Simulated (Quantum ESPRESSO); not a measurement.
Relaxation of cell and atoms of I (part 1 of 2)

The run: relaxation of cell and atoms of I (Fmmm, 1 atom in the cell). Method and program: Kohn-Sham DFT of a periodic cell, PBEsol, PseudoDojo 0.4.1 SR PBE standard, no spin polarisation (Quantum ESPRESSO 7.5).

The structure derives from a Materials Project entry.

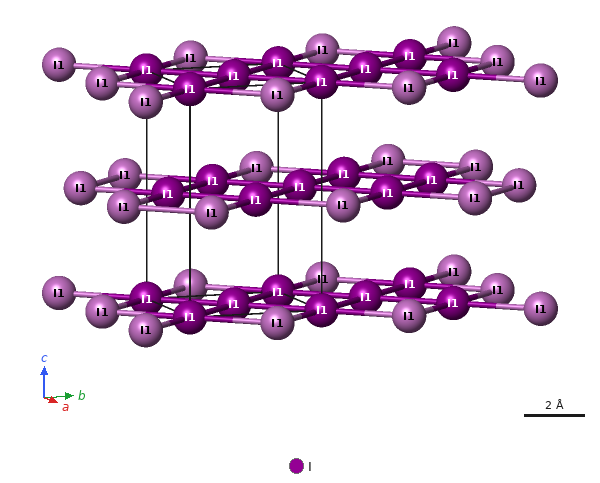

**Figure 1.** The input geometry (ball-and-stick view of the cell 4 times as large as that of the calculation, set on its symmetry axes, repeated 1 × 2 × 1, seen slightly off an axis; neighbours outside the cell are drawn fainter; atoms are numbered from 1 in the order of the input). An atom can appear more than once, as a periodic image. Near neighbours in the periodic cell (some may lie outside the picture): I has 4 I at 3.23 Å.

## The input
```
&CONTROL
  calculation = 'vc-relax'
  prefix = 'pwscf'
  outdir = './tmp'
  pseudo_dir = './pseudo'
  tprnfor = .true.
  tstress = .true.
  disk_io = 'low'
  nstep = 40
  forc_conv_thr = 0.0004
  etot_conv_thr = 1d-05
/
&SYSTEM
  ibrav = 0
  nat = 1
  ntyp = 1
  ecutwfc = 70
  nbnd = 9
  input_dft = 'pbesol'
  occupations = 'smearing'
  smearing = 'fd'
  degauss = 0.00367493
/
&ELECTRONS
  conv_thr = 2d-10
  electron_maxstep = 120
  mixing_beta = 0.5
/
&IONS
  ion_dynamics = 'bfgs'
/
&CELL
  cell_dynamics = 'bfgs'
  press = 0
  press_conv_thr = 0.3
/
ATOMIC_SPECIES
I    126.9045 I.upf
CELL_PARAMETERS angstrom
   0.0000000000    2.3656004428    3.9098401324
   2.1922454667    0.0000000000    3.9098401324
   2.1922454667    2.3656004428    0.0000000000
ATOMIC_POSITIONS crystal
I      0.0000000000    0.0000000000    0.0000000000
K_POINTS automatic
9 9 9 0 0 0
```

Run as:
```bash
OMP_NUM_THREADS=1 pw.x -in pw.in > pw.out
```

## Log
```
This program is part of the open-source Quantum ESPRESSO suite
     for quantum simulation of materials; please cite
         "P. Giannozzi et al., J. Phys.:Condens. Matter 21 395502 (2009);
         "P. Giannozzi et al., J. Phys.:Condens. Matter 29 465901 (2017);
         "P. Giannozzi et al., J. Chem. Phys. 152 154105 (2020);
          URL
     in publications or presentations arising from this work. More details at

     IMPORTANT: XC functional enforced from input :
     Exchange-correlation= PBESOL
                           (   1   4  10   8   0   0   0)
     Any further DFT definition will be discarded
     Please, verify this is what you really want

     Message from routine setup:
     using ibrav=0 with symmetry is DISCOURAGED, use correct ibrav instead

     G-vector sticks info
     --------------------
     sticks:   dense  smooth     PW     G-vecs:    dense   smooth      PW
     Sum        1085    1085    323                21627    21627    3545

     Using Slab Decomposition

     bravais-lattice index     =            0
     lattice parameter (alat)  =       8.6356  a.u.
     unit-cell volume          =     273.6631 (a.u.)^3
     number of atoms/cell      =            1
     number of atomic types    =            1
     number of electrons       =         7.00
     number of Kohn-Sham states=            9
     kinetic-energy cutoff     =      70.0000  Ry
     charge density cutoff     =     280.0000  Ry
     scf convergence threshold =      2.0E-10
     mixing beta               =       0.5000
     number of iterations used =            8  plain     mixing
     energy convergence thresh.=      1.0E-05
     force convergence thresh. =      4.0E-04
     press convergence thresh. =      3.0E-01
     Exchange-correlation= PBESOL
                           (   1   4  10   8   0   0   0)
     nstep                     =           40

     celldm(1)=   8.635638  celldm(2)=   0.000000  celldm(3)=   0.000000
     celldm(4)=   0.000000  celldm(5)=   0.000000  celldm(6)=   0.000000

     crystal axes: (cart. coord. in units of alat)
               a(1) = (   0.000000   0.517661   0.855586 )
               a(2) = (   0.479726   0.000000   0.855586 )
               a(3) = (   0.479726   0.517661   0.000000 )

     reciprocal axes: (cart. coord. in units 2 pi/alat)
               b(1) = ( -1.042261  0.965882  0.584395 )
               b(2) = (  1.042261 -0.965882  0.584395 )
               b(3) = (  1.042261  0.965882 -0.584395 )

     PseudoPot. # 1 for I  read from file:
     I.upf
     Pseudo is Norm-conserving + core correction, Zval =  7.0
     Generated using ONCVPSP code by D. R. Hamann
     Using radial grid of 1196 points,  6 beta functions with:
                l(1) =   0
                l(2) =   0
                l(3) =   1
                l(4) =   1
                l(5) =   2
                l(6) =   2

     atomic species   valence    mass     pseudopotential
     I                 7.00   126.90450     I ( 1.00)

      8 Sym. Ops., with inversion, found

   Cartesian axes

     site n.     atom                  positions (alat units)
         1        I      tau(   1) = (   0.0000000   0.0000000   0.0000000  )

     number of k points=   125  Fermi-Dirac smearing, width (Ry)=  0.0037

     Number of k-points >= 100: set verbosity='high' to print them.

     Dense  grid:    21627 G-vectors     FFT dimensions: (  45,  45,  36)

     Initial potential from superposition of free atoms

     starting charge       6.9999, renormalised to       7.0000
     Starting wfcs are    4 randomized atomic wfcs +    5 random wfcs

     Self-consistent Calculation

     iteration #  1     ecut=    70.00 Ry     beta= 0.50
     Davidson diagonalization with overlap
     ethr =  1.00E-02,  avg # of iterations =  7.0

     Threshold (ethr) on eigenvalues was too large:
     Diagonalizing with lowered threshold

     Davidson diagonalization with overlap
     ethr =  1.05E-04,  avg # of iterations =  3.9

     total energy              =     -25.79738314 Ry
     estimated scf accuracy    <       0.00738658 Ry

     iteration #  2     ecut=    70.00 Ry     beta= 0.50
     Davidson diagonalization with overlap
     ethr =  1.06E-04,  avg # of iterations =  1.1

     total energy              =     -25.79754050 Ry
     estimated scf accuracy    <       0.00075837 Ry

     iteration #  3     ecut=    70.00 Ry     beta= 0.50
     Davidson diagonalization with overlap
     ethr =  1.08E-05,  avg # of iterations =  3.2

     total energy              =     -25.79765462 Ry
     estimated scf accuracy    <       0.00001404 Ry

     iteration #  4     ecut=    70.00 Ry     beta= 0.50
     Davidson diagonalization with overlap
     ethr =  2.01E-07,  avg # of iterations =  2.6

     total energy              =     -25.79765576 Ry
     estimated scf accuracy    <       0.00000109 Ry

     iteration #  5     ecut=    70.00 Ry     beta= 0.50
     Davidson diagonalization with overlap
     ethr =  1.56E-08,  avg # of iterations =  1.1

     total energy              =     -25.79765581 Ry
     estimated scf accuracy    <          8.0E-09 Ry

     iteration #  6     ecut=    70.00 Ry     beta= 0.50
     Davidson diagonalization with overlap
     ethr =  1.14E-10,  avg # of iterations =  2.3

     total energy              =     -25.79765581 Ry
     estimated scf accuracy    <          2.4E-10 Ry

     iteration #  7     ecut=    70.00 Ry     beta= 0.50
     Davidson diagonalization with overlap
     ethr =  3.44E-12,  avg # of iterations =  2.1

     End of self-consistent calculation

     Number of k-points >= 100: set verbosity='high' to print the bands.

     the Fermi energy is     3.8804 ev

!    total energy              =     -25.79765581 Ry
     estimated scf accuracy    <          1.8E-11 Ry
     smearing contrib. (-TS)   =      -0.00037292 Ry
     internal energy E=F+TS    =     -25.79728290 Ry

     The total energy is F=E-TS. E is the sum of the following terms:
     one-electron contribution =       0.90006109 Ry
     hartree contribution      =       2.31705372 Ry
     xc contribution           =      -7.81133484 Ry
     ewald contribution        =     -21.20306287 Ry

     convergence has been achieved in   7 iterations

     Forces acting on atoms (cartesian axes, Ry/au):

     atom    1 type  1   force =     0.00000000    0.00000000    0.00000000

     Total force =     0.000000     Total SCF correction =     0.000000

     Computing stress (Cartesian axis) and pressure

          total   stress  (Ry/bohr**3)                   (kbar)     P=      -12.34
  -0.00010237  -0.00000000   0.00000000          -15.06       -0.00        0.00
  -0.00000000  -0.00012206   0.00000000           -0.00      -17.95        0.00
  -0.00000000   0.00000000  -0.00002713           -0.00        0.00       -3.99

     BFGS Geometry Optimization
     Energy error            =      1.8E-04 Ry
     Gradient error          =      0.0E+00 Ry/Bohr
     Cell gradient error     =      1.8E+01 kbar

     number of scf cycles    =   1
     number of bfgs steps    =   0

     enthalpy           new  =     -25.7976558144 Ry

     new trust radius        =       0.0100956545 bohr
     new conv_thr            =       0.0000000002 Ry

     new unit-cell volume =    271.94519 a.u.^3 (    40.29812 Ang^3 )
     density =      5.22927 g/cm^3

CELL_PARAMETERS (angstrom)
  -0.000000000   2.358382095   3.907188443
   2.186634819  -0.000000000   3.907188443
   2.186634819   2.358382095  -0.000000000

ATOMIC_POSITIONS (crystal)
I                0.0000000000        0.0000000000        0.0000000000

     NEW-OLD atomic charge density approx. for the potential
     New effective cutoffs (rho, wfc):  281.60   70.42

     Self-consistent Calculation

     iteration #  1     ecut=    70.00 Ry     beta= 0.50
     Davidson diagonalization with overlap
     ethr =  1.00E-06,  avg # of iterations =  3.0

     Threshold (ethr) on eigenvalues was too large:
     Diagonalizing with lowered threshold

     Davidson diagonalization with overlap
     ethr =  1.30E-08,  avg # of iterations =  2.1

     total energy              =     -25.79781816 Ry
     estimated scf accuracy    <       0.00000080 Ry

     iteration #  2     ecut=    70.00 Ry     beta= 0.50
     Davidson diagonalization with overlap
     ethr =  1.14E-08,  avg # of iterations =  1.0

     total energy              =     -25.79781820 Ry
     estimated scf accuracy    <       0.00000007 Ry

     iteration #  3     ecut=    70.00 Ry     beta= 0.50
     Davidson diagonalization with overlap
     ethr =  9.92E-10,  avg # of iterations =  2.0

     total energy              =     -25.79781821 Ry
     estimated scf accuracy    <          1.8E-09 Ry

[... 102 further cycles ...]
     iteration #  3     ecut=    70.00 Ry     beta= 0.50
     Davidson diagonalization with overlap
     ethr =  4.64E-11,  avg # of iterations =  1.0

     total energy              =     -25.79830053 Ry
     estimated scf accuracy    <          1.4E-10 Ry

     iteration #  4     ecut=    70.00 Ry     beta= 0.50
     Davidson diagonalization with overlap
     ethr =  2.02E-12,  avg # of iterations =  1.2

     End of self-consistent calculation

     Number of k-points >= 100: set verbosity='high' to print the bands.

     the Fermi energy is     4.7364 ev

!    total energy              =     -25.79830053 Ry
     estimated scf accuracy    <          3.4E-13 Ry
     smearing contrib. (-TS)   =      -0.00034472 Ry
     internal energy E=F+TS    =     -25.79795581 Ry

     The total energy is F=E-TS. E is the sum of the following terms:
     one-electron contribution =       1.85114468 Ry
     hartree contribution      =       2.03084779 Ry
     xc contribution           =      -7.83222906 Ry
     ewald contribution        =     -21.84771922 Ry

     convergence has been achieved in   4 iterations

     Forces acting on atoms (cartesian axes, Ry/au):

     atom    1 type  1   force =     0.00000000    0.00000000    0.00000000

     Total force =     0.000000     Total SCF correction =     0.000000

     Computing stress (Cartesian axis) and pressure

          total   stress  (Ry/bohr**3)                   (kbar)     P=       -0.14
  -0.00000125  -0.00000000  -0.00000000           -0.18       -0.00       -0.00
   0.00000000  -0.00000101   0.00000000            0.00       -0.15        0.00
  -0.00000000   0.00000000  -0.00000054           -0.00        0.00       -0.08

     Energy error            =      2.3E-07 Ry
     Gradient error          =      0.0E+00 Ry/Bohr
     Cell gradient error     =      1.8E-01 kbar

     bfgs converged in  22 scf cycles and  21 bfgs steps
     (criteria: energy <  1.0E-05 Ry, force <  4.0E-04 Ry/Bohr, cell <  3.0E-01 kbar)

     End of BFGS Geometry Optimization

     Final enthalpy           =     -25.7983005301 Ry
```

Timing: a run of the PBEsol cell relaxation behind this took 9.8 min on one thread of Arm Neoverse V2. The host was shared with other jobs, which can slow a run.
